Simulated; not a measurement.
# Br: a listed cell, distorted in several ways

Aim: see how energy, forces, stress and gap of Br answer to random distortions, further strains and shifts, swapped elements, distortions that keep the symmetry, other functionals. Nothing is relaxed unless a step says so.

Method: DFT PBEsol, scalar-relativistic, plane waves, PAW.

### 1 The structure to begin with

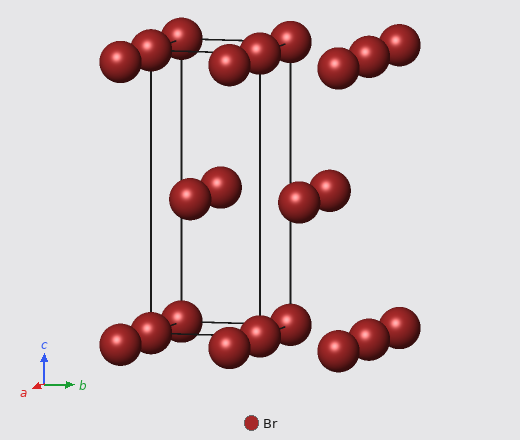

Start, viewed slightly off an axis; bromine red. 2×2×1 cells are drawn. Atoms on the faces are drawn again on the opposite ones. The cell drawn here is the conventional one.

Structure file:

```
CELL_PARAMETERS angstrom
-1.42349 1.42349 3.57752
1.42349 -1.42349 3.57752
1.42349 1.42349 -3.57752
ATOMIC_POSITIONS crystal
Br 0.00000 0.00000 0.00000
```

The structure comes from the Materials Project (structure only).

### 2 A distortion that keeps the symmetry

What differs from the listed cell: strain xx, yy, zz, yz, xz, xy = +1.0, +1.0, +7.0, +0.0, +0.0, +0.0 %.

input.yaml

```yaml
crystal:
  lattice:
    - [-1.4370718159, 1.4370718159, 3.8262979279]
    - [1.4370718159, -1.4370718159, 3.8262979279]
    - [1.4370718159, 1.4370718159, -3.8262979279]
  atoms:
    - { symbol: Br, position: [0.0, 0.0, 0.0] }
basis:
  ecutwfc: 420
kpoints:
  mp_grid: { grid: [18, 18, 18] }
hamiltonian:
  xc: pbesol
scf:
  occupations: { method: gaussian, width: 0.1 }
output:
  forces: true
  stress: true
  eigenvalues: true
```

What it wrote, shortened:

```text
Warning: RAYON_NUM_THREADS=1 ignored (pool sized by the plan → 1); use --threads N
[...]
Pseudopotentials: kind: paw
Pseudopotential: Br, paw, valence charge 7, recommended cutoff 420 eV (normal), Br.paw
Functional definition: PBEsol
[...]
Crystal: 1 atoms, lattice volume = 31.608 Å³
Basis set: ecut = 420 eV, 609 PW (Γ), FFT grids on a1+a3, a2+a3, a3, exchange–correlation on 40×40×60 points (8 copies of the dense FFT grid, shifted against one another)
Bands: 8, of which v1, the nominal top of the filled ones, is band 4 counted from 1 (3 counted from 0)
Symmetry: 16 space group operations
Space group: I4/mmm (ITA 139), of the structure as read, at distance tolerance 3.2e-5 Å
k-points: 480 of 5832
[...]
SCF iter   1: F=—  HF=-2736.321234 eV  |F-HF|=—  |Δ(HF+E_count)|=         —  Δρ=1.66e-3  dr2=7.59e-4  ethr=1.77e-3  ⟨swp⟩=7.6  Hψ=34571  notcnv=0
[...]
SCF iter   7: F=-2736.321038 eV  HF=-2736.321038 eV  |F-HF|=4.95e-8  |Δ(HF+E_count)|=   4.20e-7  Δρ=1.59e-5  dr2=8.52e-8  ethr=1.43e-9  ⟨swp⟩=5.6  Hψ=18572  notcnv=0
[...]
SCF converged after 7 iterations
Free energy (F): -2736.321038 eV
[...]
E sigma→0 (E₀):  -2736.319365 eV
Entropy (-TS):   -0.003347 eV (-3.347 meV/atom)
Fermi energy:    2.540310 eV
[...]
--- Forces (eV/Å), atoms counted from 1 ---
  atom   1  Br    -0.00000000     0.00000000     0.00000000
[...]
--- Stress (GPa, compression-positive) ---
       -2.906859       0.000000       0.000000
        0.000000      -2.906859       0.000000
        0.000000       0.000000      -0.239451
  P = ⅓ Tr σ = -2.0177 GPa (-20.177 kbar)
--- Band table (eV; the first three rows and the last of 480) ---
  k-point 0: bands = ["-13.3738", "0.1952", "3.5406", "3.5406", "7.7072", "12.4548", "12.6597", "18.7125"]
[...]
```

Run time: 3.9 s. Hardware: 1 thread of an x86-64 CPU, shared host; peak memory 0.45 GiB.

### 3 A change within the space group

What differs from the listed cell: strain xx, yy, zz, yz, xz, xy = +3.2, +3.2, +0.2, +0.0, +0.0, +0.0 %.

input.yaml

```yaml
crystal:
  lattice:
    - [-1.4695416617, 1.4695416617, 3.5859245358]
    - [1.4695416617, -1.4695416617, 3.5859245358]
    - [1.4695416617, 1.4695416617, -3.5859245358]
  atoms:
    - { symbol: Br, position: [0.0, 0.0, 0.0] }
basis:
  ecutwfc: 420
kpoints:
  mp_grid: { grid: [20, 20, 20] }
hamiltonian:
  xc: pbesol
scf:
  occupations: { method: gaussian, width: 0.1 }
output:
  forces: true
  stress: true
  eigenvalues: true
```

What it wrote, shortened:

```text
Warning: RAYON_NUM_THREADS=1 ignored (pool sized by the plan → 1); use --threads N
[...]
Pseudopotentials: kind: paw
Pseudopotential: Br, paw, valence charge 7, recommended cutoff 420 eV (normal), Br.paw
Functional definition: PBEsol
[...]
Crystal: 1 atoms, lattice volume = 30.976 Å³
Basis set: ecut = 420 eV, 583 PW (Γ), exchange–correlation on 60×60×60 points (8 copies of the dense FFT grid, shifted against one another)
Bands: 8, of which v1, the nominal top of the filled ones, is band 4 counted from 1 (3 counted from 0)
Symmetry: 16 space group operations
Space group: I4/mmm (ITA 139), of the structure as read, at distance tolerance 3.1e-5 Å
k-points: 641 of 8000
[...]
SCF iter   1: F=—  HF=-2736.282333 eV  |F-HF|=—  |Δ(HF+E_count)|=         —  Δρ=1.86e-3  dr2=9.72e-4  ethr=1.77e-3  ⟨swp⟩=7.8  Hψ=46104  notcnv=0
[...]
SCF iter   6: F=-2736.282106 eV  HF=-2736.282106 eV  |F-HF|=3.08e-8  |Δ(HF+E_count)|=   1.17e-7  Δρ=1.30e-5  dr2=5.52e-8  ethr=1.43e-9  ⟨swp⟩=7.2  Hψ=27677  notcnv=0
[...]
SCF converged after 6 iterations
Free energy (F): -2736.282106 eV
[...]
E sigma→0 (E₀):  -2736.279870 eV
Entropy (-TS):   -0.004472 eV (-4.472 meV/atom)
Fermi energy:    2.616064 eV
[...]
--- Forces (eV/Å), atoms counted from 1 ---
  atom   1  Br     0.00000000     0.00000000     0.00000000
[...]
--- Stress (GPa, compression-positive) ---
       -5.585300       0.000000       0.000000
        0.000000      -5.585300       0.000000
        0.000000      -0.000000       0.138339
  P = ⅓ Tr σ = -3.6774 GPa (-36.774 kbar)
--- Band table (eV; the first three rows and the last of 641) ---
  k-point 0: bands = ["-13.0284", "0.8364", "3.4570", "3.4570", "8.2123", "12.6672", "12.7915", "18.1925"]
[...]
```

Run time: 5.7 s. Hardware: 1 thread of an x86-64 CPU, shared host; peak memory 0.51 GiB.

### 4 Functional and cell changed: LDA

The change: strain xx, yy, zz, yz, xz, xy = -2.5, -2.5, -1.0, +0.0, +0.0, +0.0 %.

input.yaml

```yaml
crystal:
  lattice:
    - [-1.3873492506, 1.3873492506, 3.5403469645]
    - [1.3873492506, -1.3873492506, 3.5403469645]
    - [1.3873492506, 1.3873492506, -3.5403469645]
  atoms:
    - { symbol: Br, position: [0.0, 0.0, 0.0] }
basis:
  ecutwfc: 420
kpoints:
  mp_grid: { grid: [20, 20, 20] }
hamiltonian:
  xc: lda
scf:
  occupations: { method: gaussian, width: 0.1 }
output:
  forces: true
  stress: true
  eigenvalues: true
  populations: true
```

What it wrote, shortened:

```text
Warning: RAYON_NUM_THREADS=1 ignored (pool sized by the plan → 1); use --threads N
[...]
Pseudopotentials: kind: paw
Pseudopotential: Br, paw, valence charge 7, recommended cutoff 420 eV (normal), Br.paw
Functional definition: SPW92
[...]
Crystal: 1 atoms, lattice volume = 27.257 Å³
Basis set: ecut = 420 eV, 551 PW (Γ), FFT grids on a1+a3, a2+a3, a3
Bands: 8, of which v1, the nominal top of the filled ones, is band 4 counted from 1 (3 counted from 0)
Symmetry: 16 space group operations
Space group: I4/mmm (ITA 139), of the structure as read, at distance tolerance 3.0e-5 Å
k-points: 641 of 8000
[...]
SCF iter   1: F=—  HF=-2693.721576 eV  |F-HF|=—  |Δ(HF+E_count)|=         —  Δρ=4.30e-3  dr2=2.55e-3  ethr=1.77e-3  ⟨swp⟩=7.4  Hψ=46211  notcnv=0
[...]
SCF iter   7: F=-2693.720987 eV  HF=-2693.720987 eV  |F-HF|=3.18e-8  |Δ(HF+E_count)|=   6.89e-7  Δρ=1.27e-5  dr2=4.92e-8  ethr=1.43e-9  ⟨swp⟩=5.9  Hψ=27841  notcnv=0
[...]
SCF converged after 7 iterations
Free energy (F): -2693.720987 eV
[...]
E sigma→0 (E₀):  -2693.719400 eV
Entropy (-TS):   -0.003173 eV (-3.173 meV/atom)
Fermi energy:    4.239053 eV
[...]
--- Forces (eV/Å), atoms counted from 1 ---
  atom   1  Br    -0.00000000     0.00000000    -0.00000000
[...]
--- Stress (GPa, compression-positive) ---
        0.899484       0.000000       0.000000
        0.000000       0.899484      -0.000000
        0.000000       0.000000      -0.857494
  P = ⅓ Tr σ = 0.3138 GPa (3.138 kbar)
--- Band table (eV; the first three rows and the last of 641) ---
  k-point 0: bands = ["-12.6362", "1.5869", "5.3031", "5.3031", "9.0280", "13.9606", "14.6117", "20.3935"]
[...]
--- Löwdin populations: 1 site ---
  site symbol       q [e]
     0     Br      6.9652
  spilling = 0.004969 (of n_electrons = 7.000000)
```

Run time: 6.2 s. Hardware: 1 thread of an x86-64 CPU, shared host; peak memory 0.45 GiB.

By site:

```csv
atom,Löwdin electrons
Br1,6.97
```

### 5 A distortion that keeps the symmetry

The change: strain xx, yy, zz, yz, xz, xy = +1.6, +1.6, -7.4, +0.0, +0.0, +0.0 %.

input.yaml

```yaml
crystal:
  lattice:
    - [-1.4457408803, 1.4457408803, 3.3114574032]
    - [1.4457408803, -1.4457408803, 3.3114574032]
    - [1.4457408803, 1.4457408803, -3.3114574032]
  atoms:
    - { symbol: Br, position: [0.0, 0.0, 0.0] }
basis:
  ecutwfc: 420
kpoints:
  mp_grid: { grid: [20, 20, 20] }
hamiltonian:
  xc: pbesol
scf:
  occupations: { method: gaussian, width: 0.1 }
output:
  forces: true
  stress: true
  eigenvalues: true
```

What it wrote, shortened:

```text
Warning: RAYON_NUM_THREADS=1 ignored (pool sized by the plan → 1); use --threads N
[...]
Pseudopotentials: kind: paw
Pseudopotential: Br, paw, valence charge 7, recommended cutoff 420 eV (normal), Br.paw
Functional definition: PBEsol
[...]
Crystal: 1 atoms, lattice volume = 27.686 Å³
Basis set: ecut = 420 eV, 559 PW (Γ), exchange–correlation on 54×54×54 points (8 copies of the dense FFT grid, shifted against one another)
Bands: 8, of which v1, the nominal top of the filled ones, is band 4 counted from 1 (3 counted from 0)
Symmetry: 16 space group operations
Space group: I4/mmm (ITA 139), of the structure as read, at distance tolerance 3.0e-5 Å
k-points: 641 of 8000
[...]
SCF iter   1: F=—  HF=-2736.301565 eV  |F-HF|=—  |Δ(HF+E_count)|=         —  Δρ=1.89e-3  dr2=1.11e-3  ethr=1.77e-3  ⟨swp⟩=7.7  Hψ=45995  notcnv=0
[...]
SCF iter   7: F=-2736.301511 eV  HF=-2736.301511 eV  |F-HF|=1.70e-8  |Δ(HF+E_count)|=   3.80e-7  Δρ=1.03e-5  dr2=3.07e-8  ethr=1.43e-9  ⟨swp⟩=5.5  Hψ=25463  notcnv=0
[...]
SCF converged after 7 iterations
Free energy (F): -2736.301511 eV
[...]
E sigma→0 (E₀):  -2736.299597 eV
Entropy (-TS):   -0.003828 eV (-3.828 meV/atom)
Fermi energy:    3.847333 eV
[...]
--- Forces (eV/Å), atoms counted from 1 ---
  atom   1  Br     0.00000000     0.00000000    -0.00000000
[...]
--- Stress (GPa, compression-positive) ---
       -4.141347      -0.000000      -0.000000
       -0.000000      -4.141347      -0.000000
        0.000000       0.000000       1.519493
  P = ⅓ Tr σ = -2.2544 GPa (-22.544 kbar)
--- Band table (eV; the first three rows and the last of 641) ---
  k-point 0: bands = ["-12.2137", "2.3119", "4.8089", "4.8089", "9.8094", "13.9488", "14.3822", "19.2265"]
[...]
```

Wall time 5.7 s (1 thread of an x86-64 CPU, shared host); peak memory 0.49 GiB.

### 6 A change within a subgroup

The change: strain xx, yy, zz, yz, xz, xy = -1.5, -1.5, +7.5, +2.6, -2.6, -2.4 %.

input.yaml

```yaml
crystal:
  lattice:
    - [-1.528306024, 1.528306024, 3.9188883148]
    - [1.3429906243, -1.3429906243, 3.7714145741]
    - [1.4607471077, 1.275431708, -3.8451514444]
  atoms:
    - { symbol: Br, position: [0.0, 0.0, 0.0] }
basis:
  ecutwfc: 420
kpoints:
  mp_grid: { grid: [18, 18, 18] }
hamiltonian:
  xc: pbesol
scf:
  occupations: { method: gaussian, width: 0.1 }
output:
  forces: true
  stress: true
  eigenvalues: true
```

What it wrote, shortened:

```text
Warning: RAYON_NUM_THREADS=1 ignored (pool sized by the plan → 1); use --threads N
[...]
Pseudopotentials: kind: paw
Pseudopotential: Br, paw, valence charge 7, recommended cutoff 420 eV (normal), Br.paw
Functional definition: PBEsol
[...]
Crystal: 1 atoms, lattice volume = 30.172 Å³
Basis set: ecut = 420 eV, 599 PW (Γ), FFT grids on a1+a3, a2+a3, −a2, exchange–correlation on 40×40×60 points (8 copies of the dense FFT grid, shifted against one another)
Bands: 8, of which v1, the nominal top of the filled ones, is band 4 counted from 1 (3 counted from 0)
Symmetry: 4 space group operations
Space group: C2/m (ITA 12), of the structure as read, at distance tolerance 3.1e-5 Å
k-points: 1550 of 5832
[...]
SCF iter   1: F=—  HF=-2736.331821 eV  |F-HF|=—  |Δ(HF+E_count)|=         —  Δρ=1.70e-3  dr2=7.30e-4  ethr=1.77e-3  ⟨swp⟩=7.4  Hψ=111802  notcnv=0
[...]
SCF iter   8: F=-2736.331683 eV  HF=-2736.331683 eV  |F-HF|=4.83e-9  |Δ(HF+E_count)|=   9.58e-8  Δρ=5.01e-6  dr2=8.30e-9  ethr=1.43e-9  ⟨swp⟩=6.8  Hψ=59277  notcnv=0
[...]
SCF converged after 8 iterations
Free energy (F): -2736.331683 eV
[...]
E sigma→0 (E₀):  -2736.330171 eV
Entropy (-TS):   -0.003025 eV (-3.025 meV/atom)
Fermi energy:    3.209450 eV
[...]
--- Forces (eV/Å), atoms counted from 1 ---
  atom   1  Br     0.00000000     0.00000000     0.00000000
[...]
--- Stress (GPa, compression-positive) ---
        0.577659       0.046186       0.054222
        0.046186       0.577659      -0.054222
        0.054222      -0.054222      -0.236161
  P = ⅓ Tr σ = 0.3064 GPa (3.064 kbar)
--- Band table (eV; the first three rows and the last of 1550) ---
  k-point 0: bands = ["-13.2165", "0.4202", "4.2163", "4.4258", "8.0390", "12.9691", "13.4225", "19.6426"]
[...]
```

Run time: 13 s. Hardware: 1 thread of an x86-64 CPU, shared host; peak memory 0.72 GiB.

### 7 Substitution of an element, cell strained: Br → Cl, first probe

The change: Cl takes all sites of Br, and lengths are scaled by 0.910 as a first guess of the size; strain xx, yy, zz, yz, xz, xy = -0.6, -0.6, -0.6, +0.0, +0.0, +0.0 %.

input.yaml

```yaml
crystal:
  lattice:
    - [-1.2881492454, 1.2881492454, 3.237374889]
    - [1.2881492454, -1.2881492454, 3.237374889]
    - [1.2881492454, 1.2881492454, -3.237374889]
  atoms:
    - { symbol: Cl, position: [0.0, 0.0, 0.0] }
basis:
  ecutwfc: 420
kpoints:
  mp_grid: { grid: [10, 10, 10] }
hamiltonian:
  xc: pbesol
scf:
  occupations: { method: gaussian, width: 0.1 }
output:
  forces: true
  stress: true
  eigenvalues: true
```

What it wrote, shortened:

```text
Warning: RAYON_NUM_THREADS=1 ignored (pool sized by the plan → 1); use --threads N
[...]
Pseudopotentials: kind: paw
Pseudopotential: Cl, paw, valence charge 7, recommended cutoff 420 eV (normal), Cl.paw
Functional definition: PBEsol
[...]
Crystal: 1 atoms, lattice volume = 21.487 Å³
Basis set: ecut = 420 eV, 439 PW (Γ), FFT grids on a1+a3, a2+a3, a3, exchange–correlation on 36×36×50 points (8 copies of the dense FFT grid, shifted against one another)
Bands: 8, of which v1, the nominal top of the filled ones, is band 4 counted from 1 (3 counted from 0)
Symmetry: 16 space group operations
Space group: I4/mmm (ITA 139), of the structure as read, at distance tolerance 2.8e-5 Å
k-points: 102 of 1000
[...]
SCF iter   1: F=—  HF=-1060.512124 eV  |F-HF|=—  |Δ(HF+E_count)|=         —  Δρ=4.73e-3  dr2=5.02e-3  ethr=1.77e-3  ⟨swp⟩=7.7  Hψ=6994  notcnv=0
[...]
SCF iter   6: F=-1060.510781 eV  HF=-1060.510781 eV  |F-HF|=3.25e-10  |Δ(HF+E_count)|=   9.13e-8  Δρ=1.26e-6  dr2=1.36e-10  ethr=1.43e-9  ⟨swp⟩=5.9  Hψ=3897  notcnv=0
[...]
SCF converged after 6 iterations
Free energy (F): -1060.510781 eV
[...]
E sigma→0 (E₀):  -1060.509147 eV
Entropy (-TS):   -0.003266 eV (-3.266 meV/atom)
Fermi energy:    3.934816 eV
[...]
--- Forces (eV/Å), atoms counted from 1 ---
  atom   1  Cl     0.00000000     0.00000000    -0.00000000
[...]
--- Stress (GPa, compression-positive) ---
       -0.487780      -0.000000       0.000000
       -0.000000      -0.487780      -0.000000
        0.000000      -0.000000       1.330696
  P = ⅓ Tr σ = 0.1184 GPa (1.184 kbar)
--- Band table (eV; the first three rows and the last of 102) ---
  k-point 0: bands = ["-13.0743", "1.3547", "4.8729", "4.8729", "10.2961", "14.1038", "15.8404", "20.8082"]
[...]
```

It took 0.69 s on 1 thread of an x86-64 CPU, shared host; peak memory 0.33 GiB.

### 8 Substitution of an element, cell strained: Br → Cl

Changes to input.yaml since step 7:

```diff
@@ -10,3 +10,3 @@
 kpoints:
-  mp_grid: { grid: [10, 10, 10] }
+  mp_grid: { grid: [22, 22, 22] }
 hamiltonian:
@@ -19 +19,2 @@
   eigenvalues: true
+  populations: true
```

What it wrote, shortened:

```text
Warning: RAYON_NUM_THREADS=1 ignored (pool sized by the plan → 1); use --threads N
[...]
Pseudopotentials: kind: paw
Pseudopotential: Cl, paw, valence charge 7, recommended cutoff 420 eV (normal), Cl.paw
Functional definition: PBEsol
[...]
Crystal: 1 atoms, lattice volume = 21.487 Å³
Basis set: ecut = 420 eV, 439 PW (Γ), FFT grids on a1+a3, a2+a3, a3, exchange–correlation on 36×36×50 points (8 copies of the dense FFT grid, shifted against one another)
Bands: 8, of which v1, the nominal top of the filled ones, is band 4 counted from 1 (3 counted from 0)
Symmetry: 16 space group operations
Space group: I4/mmm (ITA 139), of the structure as read, at distance tolerance 2.8e-5 Å
k-points: 834 of 10648
[...]
SCF iter   1: F=—  HF=-1060.518114 eV  |F-HF|=—  |Δ(HF+E_count)|=         —  Δρ=4.71e-3  dr2=5.09e-3  ethr=1.77e-3  ⟨swp⟩=7.6  Hψ=57387  notcnv=0
[...]
SCF iter   6: F=-1060.516747 eV  HF=-1060.516747 eV  |F-HF|=2.88e-10  |Δ(HF+E_count)|=   8.56e-8  Δρ=2.66e-6  dr2=1.27e-9  ethr=1.43e-9  ⟨swp⟩=5.7  Hψ=30452  notcnv=0
[...]
SCF converged after 6 iterations
Free energy (F): -1060.516747 eV
[...]
E sigma→0 (E₀):  -1060.515497 eV
Entropy (-TS):   -0.002500 eV (-2.500 meV/atom)
Fermi energy:    3.928312 eV
[...]
--- Forces (eV/Å), atoms counted from 1 ---
  atom   1  Cl    -0.00000000     0.00000000    -0.00000000
[...]
--- Stress (GPa, compression-positive) ---
       -0.563724      -0.000000       0.000000
       -0.000000      -0.563724       0.000000
        0.000000      -0.000000       1.380335
  P = ⅓ Tr σ = 0.0843 GPa (0.843 kbar)
--- Band table (eV; the first three rows and the last of 834) ---
  k-point 0: bands = ["-13.0758", "1.3539", "4.8711", "4.8711", "10.2958", "14.1022", "15.8383", "20.8077"]
[...]
--- Löwdin populations: 1 site ---
  site symbol       q [e]
     0     Cl      6.9686
  spilling = 0.004484 (of n_electrons = 7.000000)
```

Run time: 6.2 s. Hardware: 1 thread of an x86-64 CPU, shared host; peak memory 0.47 GiB.

Per atom:

```csv
atom,Löwdin electrons
Cl1,6.97
```

### 9 Random moves and strain, cell strained

The change: strain xx, yy, zz, yz, xz, xy = +3.5, -0.9, +3.8, -0.3, +2.6, -0.3 %.

input.yaml

```yaml
crystal:
  lattice:
    - [-1.3844732172, 1.4033700758, 3.6696677827]
    - [1.5717204764, -1.4279833953, 3.7539669615]
    - [1.3756190988, 1.4191292769, -3.6794614056]
  atoms:
    - { symbol: Br, position: [0.0, 0.0, 0.0] }
basis:
  ecutwfc: 420
kpoints:
  mp_grid: { grid: [14, 14, 18] }
hamiltonian:
  xc: pbesol
scf:
  occupations: { method: gaussian, width: 0.1 }
output:
  forces: true
  stress: true
  eigenvalues: true
```

What it wrote, shortened:

```text
Warning: RAYON_NUM_THREADS=1 ignored (pool sized by the plan → 1); use --threads N
[...]
Pseudopotentials: kind: paw
Pseudopotential: Br, paw, valence charge 7, recommended cutoff 420 eV (normal), Br.paw
Functional definition: PBEsol
[...]
Crystal: 1 atoms, lattice volume = 30.858 Å³
Basis set: ecut = 420 eV, 593 PW (Γ), FFT grids on a1+a3, a2+a3, −a1, exchange–correlation on 40×40×60 points (8 copies of the dense FFT grid, shifted against one another)
Bands: 8, of which v1, the nominal top of the filled ones, is band 4 counted from 1 (3 counted from 0)
Symmetry: 2 space group operations
Space group: P-1 (ITA 2), of the structure as read, at distance tolerance 3.1e-5 Å
k-points: 1768 of 3528
[...]
SCF iter   1: F=—  HF=-2736.322643 eV  |F-HF|=—  |Δ(HF+E_count)|=         —  Δρ=2.13e-3  dr2=1.22e-3  ethr=1.77e-3  ⟨swp⟩=7.7  Hψ=127741  notcnv=0
[...]
SCF iter   7: F=-2736.322275 eV  HF=-2736.322276 eV  |F-HF|=2.60e-8  |Δ(HF+E_count)|=   3.30e-7  Δρ=1.18e-5  dr2=4.53e-8  ethr=1.43e-9  ⟨swp⟩=5.3  Hψ=71712  notcnv=0
[...]
SCF converged after 7 iterations
Free energy (F): -2736.322275 eV
[...]
E sigma→0 (E₀):  -2736.321036 eV
Entropy (-TS):   -0.002478 eV (-2.478 meV/atom)
Fermi energy:    2.797487 eV
[...]
--- Forces (eV/Å), atoms counted from 1 ---
  atom   1  Br     0.00000000     0.00000000     0.00000000
[...]
--- Stress (GPa, compression-positive) ---
       -2.904864       0.038640      -0.176199
        0.038640      -3.909494       0.028223
       -0.176200       0.028224      -0.066535
  P = ⅓ Tr σ = -2.2936 GPa (-22.936 kbar)
--- Band table (eV; the first three rows and the last of 1768) ---
  k-point 0: bands = ["-13.1597", "0.5728", "3.3087", "4.1424", "8.0445", "12.4224", "13.1968", "18.2190"]
[...]
```

Run time: 14 s. Hardware: 1 thread of an x86-64 CPU, shared host; peak memory 0.78 GiB.

### 10 All points side by side

| step | case | energy (meV/atom) | pressure (GPa) | largest force (eV/Å) | gap on the mesh (eV) |
| --- | --- | --- | --- | --- | --- |
| 2 | a distortion that keeps the symmetry | +0.0 | -2.0 | 0.00 | 0.00 |
| 3 | a change within the space group | +39.5* | -3.7 | 0.00 | 0.00 |
| 4 | functional and cell changed: LDA | n/a | 0.3 | 0.00 | 0.00 |
| 5 | a distortion that keeps the symmetry | +19.8* | -2.3 | 0.00 | 0.00 |
| 6 | a change within a subgroup | -10.8 | 0.3 | 0.00 | 0.00 |
| 8 | substitution of an element, cell strained: Br → Cl | n/a | 0.1 | 0.00 | 0.00 |
| 9 | random moves and strain, cell strained | -1.7* | -2.3 | 0.00 | 0.00 |

Energies are counted from step 2, with the smearing taken to zero; a star marks another k mesh, which can shift energies by itself, so starred rows don't rank against the others. Other atoms or functionals have another zero of energy (n/a). A gap of 0.00 means none on the mesh at this level.

**Reading.** With one atom in the cell, moving it shifts the whole crystal, so no force arises from that. The distorted cells of the listed formula and level show no gap on the mesh. Spin polarisation is off in the runs that give these values; a magnetic solution could lie lower.
